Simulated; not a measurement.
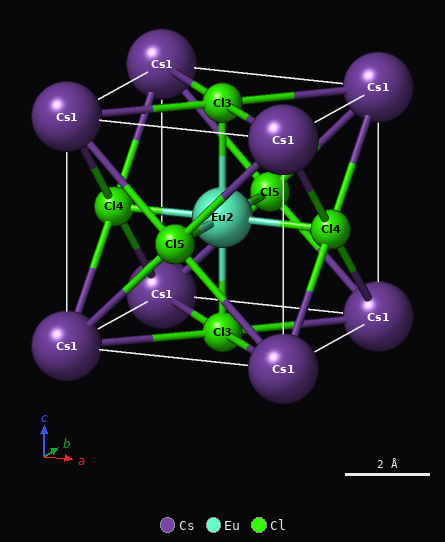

Figure 1. The starting structure (ball-and-stick view of the cell of the calculation, seen slightly off an axis; atoms are numbered from 1 in the order of the input). An atom can appear more than once, as a periodic image.

Run report: CsEuCl$_{3}$, geometry relaxation (part 1 of 2)

- system: CsEuCl$_{3}$ (P4mm, 5 atoms in the cell)
- method: DFT PBE, scalar-relativistic, plane waves, PAW, spin-polarised

The structure derives from an entry of the Crystallography Open Database. Figures and captions count atoms from 1; the log counts them from 0 in places.

### Log
```
Eu: projections on atomic orbitals take those of the free atom [Kr 4d10] 4f7 5s2 5p6 5d0 6s2, of charge +0.00 (hamiltonian.pseudopotentials.projection_atoms); the dataset's partial waves leave at most 1.0e-3 of an orbital's norm unspanned inside its sphere
Engine: dft, aarch64-unknown-linux-gnu
Pseudopotentials: kind: paw
Pseudopotential: Cs, paw, valence charge 9, recommended cutoff 420 eV (normal), Cs.paw
Pseudopotential: Eu, paw, valence charge 17, recommended cutoff 420 eV (normal), Eu.paw
Pseudopotential: Cl, paw, valence charge 7, recommended cutoff 420 eV (normal), Cl.paw
Functional definition: PBE
  parameter kappa = 0.804
  parameter beta = 0.06672455060314922
  exchange = pbe_x(kappa = kappa, mu = beta*pi^2/3)
  correlation = pbe_c(beta = beta)
Crystal: 5 atoms, lattice volume = 183.171 Å³
Basis set: ecut = 420 eV, 3695 PW (Γ), exchange–correlation on 80×80×80 points (8 copies of the dense FFT grid, shifted against one another)
Bands: 33, of which v1, the nominal top of the filled ones, is band 24 counted from 1 (23 counted from 0)
Symmetry: 8 space group operations
Space group: P4mm (ITA 99), of the structure as read, at distance tolerance 5.7e-5 Å
Magnetic group: BNS 99.163 (UNI 823), of the structure as read, at distance tolerance 5.7e-5 Å
k-points: 18 of 64 (time reversal used)
Non-local potential: Cs, projectors of the file, l = 0: 3, l = 1: 2, l = 2: 2, l = 3: 2
Non-local potential: Eu, projectors of the file, l = 0: 3, l = 1: 2, l = 2: 2, l = 3: 3
Non-local potential: Cl, projectors of the file, l = 0: 2, l = 1: 2, l = 2: 2
PAW form: soft (Blöchl's): semilocal exchange-correlation on the pseudo side does not see the compensation charge
PAW one-centre angular grid: Cs, 194 points (default); XC on 64 Gauss nodes
PAW one-centre angular grid: Eu, 590 points (default); XC on 64 Gauss nodes
PAW one-centre angular grid: Cl, 110 points (default); XC on 64 Gauss nodes
Initial density: superposition of atomic densities (chi_scale 0.1, normalization cell, long waves kept (reshape's long-wave potential 0.01 eV rms))
Starting moments: Σ|m| = 7.5 μB on 1 of 5 sites
Initial wavefunctions: pseudopotential atomic-orbital guess
Functional: x = pbe(κ = 0.804, μ = 0.2195149727645171), c = pbe(β = 0.06672455060314922)
SCF iter   1: F=—  HF=-17686.216619 eV  |F-HF|=—  |Δ(HF+E_count)|=         —  Δρ=1.50e-1 (↑1.50e-1 ↓1.07e-1)  dr2=5.45e0  dr2_m=2.73e1  M=7.000 μB ∫|m|=7.290 μB  β_m=1.00  ethr=3.10e-3  ⟨swp⟩=10.3  Hψ=6501  notcnv=0
preconditioner: auto → Resta (q_TF=auto, 2.175 Å⁻¹)  ε∞=4.2  [insulator: Δε(μ)=2.942 eV  Ē_g=9.691 eV  σ=0.020 eV  W_gap=1.00  n_scr=26 (ndim 8)  ℏωp=17.4 eV  f_vac=0.013  D(μ)=0.00/eV (n_scr^D=0)  ε∞_Penn≈4.2]
spin=Collinear: Resta preconditioning applied to the charge; magnetization (m = ρ↑ − ρ↓) channel mixes plain (no charge-response kernel on spin).
SCF iter   2: F=—  HF=-17680.620463 eV  |F-HF|=—  |Δ(HF+E_count)|=    5.60e0  Δρ=2.83e-2 (↑2.83e-2 ↓1.29e-2)  dr2=1.60e0  dr2_m=5.71e-1  M=7.000 μB ∫|m|=7.131 μB  β_m=1.00  ethr=3.10e-3  ⟨swp⟩=3.9  Hψ=3413  notcnv=0  defer=56
SCF iter   3: F=—  HF=-17682.115060 eV  |F-HF|=—  |Δ(HF+E_count)|=    1.49e0  Δρ=5.32e-3 (↑5.32e-3 ↓4.10e-3)  dr2=3.53e-1  dr2_m=4.58e-3  M=7.000 μB ∫|m|=7.083 μB  β_m=1.00  ethr=3.10e-3  ⟨swp⟩=3.9  Hψ=3326  notcnv=0  defer=90
SCF iter   4: F=—  HF=-17684.177662 eV  |F-HF|=—  |Δ(HF+E_count)|=    2.06e0  Δρ=2.46e-3 (↑2.46e-3 ↓2.39e-3)  dr2=4.62e-2  dr2_m=1.05e-3  M=7.000 μB ∫|m|=7.081 μB  β_m=1.00  ethr=7.50e-4  ⟨swp⟩=3.9  Hψ=2872  notcnv=0  defer=72
SCF iter   5: F=—  HF=-17685.728617 eV  |F-HF|=—  |Δ(HF+E_count)|=    1.55e0  Δρ=3.16e-3 (↑3.16e-3 ↓2.15e-3)  dr2=2.07e-2  dr2_m=7.82e-3  M=7.000 μB ∫|m|=7.072 μB  β_m=0.30  ethr=9.83e-5  ⟨swp⟩=4.0  Hψ=2730  notcnv=0  defer=101
Mixer restart at iter 5: flushing history
spin-set hold released at iteration 5 (site moments contracting): the magnetisation degrees of freedom join the quasi-Newton model from the next iteration; the mixer history was flushed
SCF iter   6: F=—  HF=-17686.333229 eV  |F-HF|=—  |Δ(HF+E_count)|=   6.05e-1  Δρ=2.35e-3 (↑1.98e-3 ↓2.35e-3)  dr2=9.56e-3  dr2_m=5.88e-3  M=7.000 μB ∫|m|=7.071 μB  β_m=0.65  ethr=4.40e-5  ⟨swp⟩=3.1  Hψ=2497  notcnv=0  defer=101
SCF iter   7: F=—  HF=-17687.007000 eV  |F-HF|=—  |Δ(HF+E_count)|=   6.74e-1  Δρ=4.42e-3 (↑4.42e-3 ↓5.84e-4)  dr2=2.43e-2  dr2_m=1.01e-2  M=7.000 μB ∫|m|=7.064 μB  β_m=0.51  ethr=2.03e-5  ⟨swp⟩=5.0  Hψ=3560  notcnv=0  defer=109
SCF iter   8: F=—  HF=-17686.996669 eV  |F-HF|=—  |Δ(HF+E_count)|=   1.03e-2  Δρ=9.28e-4 (↑9.28e-4 ↓7.80e-4)  dr2=6.01e-4  dr2_m=1.17e-3  M=7.000 μB ∫|m|=7.068 μB  β_m=0.74  ethr=2.03e-5  ⟨swp⟩=3.9  Hψ=2718  notcnv=0  defer=108
SCF iter   9: F=—  HF=-17686.998076 eV  |F-HF|=—  |Δ(HF+E_count)|=   1.41e-3  Δρ=2.01e-4 (↑2.01e-4 ↓1.96e-4)  dr2=1.02e-4  dr2_m=5.64e-5  M=7.000 μB ∫|m|=7.069 μB  β_m=0.87  ethr=1.28e-6  ⟨swp⟩=2.4  Hψ=2172  notcnv=0  defer=108
SCF iter  10: F=—  HF=-17686.998153 eV  |F-HF|=—  |Δ(HF+E_count)|=   7.76e-5  Δρ=2.93e-5 (↑2.60e-5 ↓2.93e-5)  dr2=1.25e-5  dr2_m=9.69e-8  M=7.000 μB ∫|m|=7.069 μB  β_m=0.94  ethr=2.18e-7  ⟨swp⟩=2.4  Hψ=1951  notcnv=0  defer=108
SCF iter  11: F=—  HF=-17686.997995 eV  |F-HF|=—  |Δ(HF+E_count)|=   1.58e-4  Δρ=8.39e-6 (↑7.43e-6 ↓8.39e-6)  dr2=4.79e-7  dr2_m=5.09e-8  M=7.000 μB ∫|m|=7.069 μB  β_m=0.97  ethr=2.66e-8  ⟨swp⟩=2.3  Hψ=1984  notcnv=0  defer=108
iter 12 did not close the SCF: its close was put off until two iterations running show no level that it waits for move by more than its bar (scf_convergence_deferred on its scf_iter line)
SCF iter  12: F=-17686.997995 eV  HF=-17686.997995 eV  |F-HF|=4.04e-8  |Δ(HF+E_count)|=   1.76e-7  Δρ=3.84e-6 (↑3.84e-6 ↓1.70e-6)  dr2=6.05e-8  dr2_m=5.54e-9  M=7.000 μB ∫|m|=7.069 μB  β_m=0.85  ethr=2.13e-10  ⟨swp⟩=20.3  Hψ=11116  notcnv=0
iter 13 did not close the SCF: its close was put off until two iterations running show no level that it waits for move by more than its bar (scf_convergence_deferred on its scf_iter line)
SCF iter  13: F=-17686.997995 eV  HF=-17686.997995 eV  |F-HF|=1.00e-9  |Δ(HF+E_count)|=   1.17e-8  Δρ=6.64e-7 (↑6.64e-7 ↓2.98e-7)  dr2=1.17e-9  dr2_m=1.81e-10  M=7.000 μB ∫|m|=7.069 μB  β_m=0.92  ethr=1.29e-10  ⟨swp⟩=6.8  Hψ=7507  notcnv=0
SCF iter  14: F=-17686.997995 eV  HF=-17686.997995 eV  |F-HF|=9.09e-11  |Δ(HF+E_count)|=   1.34e-9  Δρ=2.52e-7 (↑2.52e-7 ↓1.08e-7)  dr2=1.86e-10  dr2_m=2.23e-11  M=7.000 μB ∫|m|=7.069 μB  ethr=2.50e-12  ⟨swp⟩=5.7  Hψ=6632  notcnv=0
SCF 1 converged in 14 iterations: F = -17686.997995 eV  dr2 = 1.86e-10
  greatest PAW one-centre occupation: 1.000 electrons in one spin orbital (limit 2), on the Eu atom at site 1 (counted from 0), in its partial waves of l = 0
relax step   1: F+E_penalty+E_count = -17686.99799530 eV  Δ(F+E_penalty+E_count) = +0.000e0 eV  max|allowed force component| = 6.383e-3 eV/Å  Δτ_max = 0.0000 Å  P = -0.005 GPa  Ω = 183.171 Å³  (14 SCF iters, dr2 threshold 1.00e-7 eV, accepted)
Crystal: 5 atoms, lattice volume = 183.150 Å³
Initial density: handed on by an earlier stage of this run
Starting moments: Σ|m| = 7.5 μB on 1 of 5 sites; this step starts from the density that it was given
Initial wavefunctions: those handed on with the density
iter 1 solved again at ethr=9.73e-8 eV; its pass at ethr=3.10e-3 eV (dr2=4.57e-5 eV) is discarded
SCF iter   1: F=—  HF=-17686.997783 eV  |F-HF|=—  |Δ(HF+E_count)|=         —  Δρ=6.00e-4 (↑6.00e-4 ↓4.39e-4)  dr2=4.96e-5  dr2_m=4.50e-4  M=7.000 μB ∫|m|=7.069 μB  β_m=0.30  ethr=9.73e-8  ⟨swp⟩=3.2  Hψ=6491  notcnv=0
preconditioner: auto → Resta (q_TF=auto, 2.175 Å⁻¹)  ε∞=3.7  [insulator: Δε(μ)=0.621 eV  Ē_g=10.067 eV  σ=0.020 eV  W_gap=1.00  n_scr=26 (ndim 8)  ℏωp=16.7 eV  f_vac=0.072  D(μ)=0.00/eV (n_scr^D=0)  ε∞_Penn≈3.7]
spin=Collinear: Resta preconditioning applied to the charge; magnetization (m = ρ↑ − ρ↓) channel mixes plain (no charge-response kernel on spin).
SCF iter   2: F=—  HF=-17686.997886 eV  |F-HF|=—  |Δ(HF+E_count)|=   1.03e-4  Δρ=4.13e-4 (↑4.13e-4 ↓3.21e-4)  dr2=1.08e-5  dr2_m=2.26e-4  M=7.000 μB ∫|m|=7.069 μB  β_m=0.63  ethr=9.73e-8  ⟨swp⟩=2.0  Hψ=1762  notcnv=0
SCF iter   3: F=—  HF=-17686.998013 eV  |F-HF|=—  |Δ(HF+E_count)|=   1.27e-4  Δρ=3.80e-5 (↑3.68e-5 ↓3.80e-5)  dr2=7.25e-8  dr2_m=2.33e-6  M=7.000 μB ∫|m|=7.069 μB  β_m=0.68  ethr=2.30e-8  ⟨swp⟩=2.7  Hψ=2023  notcnv=0
SCF iter   4: F=—  HF=-17686.998008 eV  |F-HF|=—  |Δ(HF+E_count)|=   4.26e-6  Δρ=5.00e-6 (↑5.00e-6 ↓2.70e-6)  dr2=3.98e-8  dr2_m=1.45e-8  M=7.000 μB ∫|m|=7.069 μB  β_m=0.72  ethr=1.54e-10  ⟨swp⟩=3.2  Hψ=2647  notcnv=0
SCF iter   5: F=—  HF=-17686.998008 eV  |F-HF|=—  |Δ(HF+E_count)|=   1.18e-8  Δρ=4.23e-6 (↑4.23e-6 ↓1.00e-6)  dr2=3.16e-8  dr2_m=7.29e-9  M=7.000 μB ∫|m|=7.069 μB  β_m=0.60  ethr=8.46e-11  ⟨swp⟩=2.0  Hψ=1990  notcnv=0
SCF iter   6: F=-17686.998008 eV  HF=-17686.998008 eV  |F-HF|=1.04e-9  |Δ(HF+E_count)|=   1.02e-8  Δρ=3.69e-7 (↑3.69e-7 ↓3.09e-7)  dr2=1.42e-9  dr2_m=6.50e-11  M=7.000 μB ∫|m|=7.069 μB  ethr=5.42e-12  ⟨swp⟩=7.2  Hψ=7354  notcnv=0
SCF 2 converged in 6 iterations: F = -17686.998008 eV  dr2 = 1.42e-9
relax step   2: F+E_penalty+E_count = -17686.99800842 eV  Δ(F+E_penalty+E_count) = -1.313e-5 eV  max|allowed force component| = 4.693e-3 eV/Å  Δτ_max = 0.0014 Å  P = -0.002 GPa  Ω = 183.150 Å³  energy of the carried Pulay correction = +2.901e-6 eV  (6 SCF iters, dr2 threshold 2.55e-9 eV, accepted)
Initial wavefunctions: pseudopotential atomic-orbital guess (no wavefunctions were taken with the density)
iter 1 solved again at ethr=5.46e-7 eV; its pass at ethr=3.10e-3 eV (dr2=2.57e-4 eV) is discarded
SCF iter   1: F=—  HF=-17686.997994 eV  |F-HF|=—  |Δ(HF+E_count)|=         —  Δρ=7.08e-7 (↑7.08e-7 ↓6.89e-7)  dr2=6.43e-9  dr2_m=1.31e-10  M=7.000 μB ∫|m|=7.069 μB  β_m=0.30  ethr=5.46e-7  ⟨swp⟩=4.4  Hψ=9648  notcnv=0
eigensolver tolerance schedule: the retry pair's looser diagonalisation over-reported the residual by 39956.94 of it (diagonalisation noise at an unbounded share of the residual, at the tolerance the schedule requests for it); recorded, not acted on — ethr = c·dr2/N_el stays at c = 1.0e-1
spin=Collinear: Resta preconditioning applied to the charge; magnetization (m = ρ↑ − ρ↓) channel mixes plain (no charge-response kernel on spin).
SCF iter   2: F=—  HF=-17686.997994 eV  |F-HF|=—  |Δ(HF+E_count)|=   1.17e-7  Δρ=8.66e-7 (↑8.66e-7 ↓4.14e-7)  dr2=2.52e-9  dr2_m=3.55e-10  M=7.000 μB ∫|m|=7.069 μB  β_m=0.30  ethr=1.37e-11  ⟨swp⟩=4.0  Hψ=3542  notcnv=0
SCF iter   3: F=—  HF=-17686.997994 eV  |F-HF|=—  |Δ(HF+E_count)|=  1.02e-10  Δρ=4.52e-7 (↑4.52e-7 ↓3.19e-7)  dr2=1.10e-9  dr2_m=1.08e-10  M=7.000 μB ∫|m|=7.069 μB  β_m=0.59  ethr=5.36e-12  ⟨swp⟩=1.5  Hψ=1314  notcnv=0
SCF iter   4: F=—  HF=-17686.997994 eV  |F-HF|=—  |Δ(HF+E_count)|=  6.18e-10  Δρ=1.36e-7 (↑1.36e-7 ↓1.02e-7)  dr2=1.55e-10  dr2_m=4.18e-12  M=7.000 μB ∫|m|=7.069 μB  β_m=0.60  ethr=2.34e-12  ⟨swp⟩=2.3  Hψ=2003  notcnv=0
SCF iter   5: F=-17686.997994 eV  HF=-17686.997994 eV  |F-HF|=1.09e-11  |Δ(HF+E_count)|=  1.16e-10  Δρ=7.53e-8 (↑7.53e-8 ↓5.52e-8)  dr2=4.94e-11  dr2_m=1.78e-12  M=7.000 μB ∫|m|=7.069 μB  ethr=1.00e-12  ⟨swp⟩=8.6  Hψ=6209  notcnv=0
SCF 3 converged in 5 iterations: F = -17686.997994 eV  dr2 = 4.94e-11
relax step   3: F+E_penalty+E_count = -17686.99799379 eV  Δ(F+E_penalty+E_count) = +1.463e-5 eV  max|allowed force component| = 4.730e-3 eV/Å  Δτ_max = 0.0000 Å  P = -0.002 GPa  Ω = 183.150 Å³  stress off target by 4.74e-3 GPa  SCF on the basis re-selected at this cell (its energy is not comparable with the rows above)  (5 SCF iters)
```

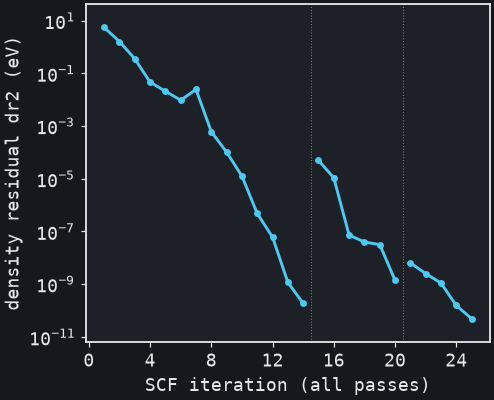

Figure 2. Convergence of the self-consistent field: density residual dr2 against the SCF iteration. The dotted lines part the SCF passes of the relaxation: geometry steps, rejected trials and re-solves on a re-selected basis. The passes take 14, 6 and 5 iterations.

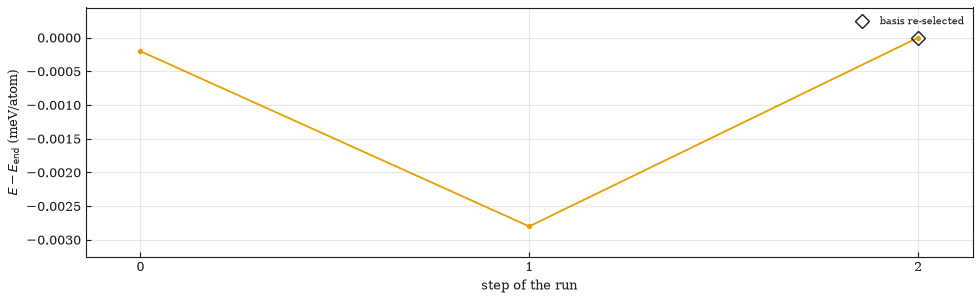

Figure 3. Progress of the relaxation, step by step (the first geometry is step 0 here and step 1 in the log). After 1 geometry step the energy has fallen by next to nothing (0.0 meV per atom). Largest force component: 0.0064 eV/Å at the start, 0.0047 eV/Å at the end. Pressure: 0.00 GPa at the start and 0.00 GPa at the end. The atoms keep their places (all moves are under 0.005 Å). The cell doesn't change. The space group stays P4mm (No. 99). A last SCF at the same geometry on a re-selected plane-wave basis shifts the energy by +0.0 meV per atom. (Atoms are counted from 1 in the order of the input.)

```
basis re-selected at this cell: Δ(F+E_penalty+E_count) = +1.463e-5 eV, ΔP = +0.000 GPa vs the last step (what re-selecting the basis moved, of the pressure what is left beyond the Pulay correction that the steps carried, after the strain that the cell walked since its last selection, with what the two solves' SCF thresholds leave and, on support functions, any second-order correction that the steps lacked; it is no measure of the basis error at this ecutwfc). This SCF's stress stands 4.74e-3 GPa from its target on what of the cell is left free (relax.cell.stress_tol is 5.00e-2 GPa) and its largest allowed force component is 4.73e-3 eV/Å (relax.f_tol is 5.00e-3 eV/Å): within both
SCF converged after 5 iterations
Magnetization: 7.0000 μB (27.0000 up, 20.0000 down)
Absolute magnetization: 7.0690 μB (∫|ρ↑−ρ↓|, with the PAW one-centre terms)
Spin contamination: 0.0062 ħ² per cell (⟨S²⟩ above its minimum at these occupations)
Per-site moments (μB) at R_I (Å): [(0.002389995310249404, 1.646677081579972), (6.821190711713403, 1.1700343771075072), (-0.008737289903434498, 1.1700343771075072), (-0.008702329267963922, 1.171356947786925), (-0.008702329267958917, 1.171356947786925)]
Free energy (F): -17686.997994 eV
Harris-Foulkes:  -17686.997994 eV  (|F-HF|=1.09e-11)
Internal energy: -17686.997994 eV  (E = F + TS)
E sigma→0 (E₀):  -17686.997994 eV
Fermi energy:    6.538524 eV
```

The PBE cell relaxation behind this (5 atoms in its input) took 12 s of wall time on 8 threads of Arm Neoverse V2, with a peak memory of 0.75 GiB. Command: `dft run input.yaml --threads 8 --pin off --max-ram 14336MiB --backend cpu --events-out ev --progress --plain --runs-dir out`. The host was shared with other jobs. The program was a development build.
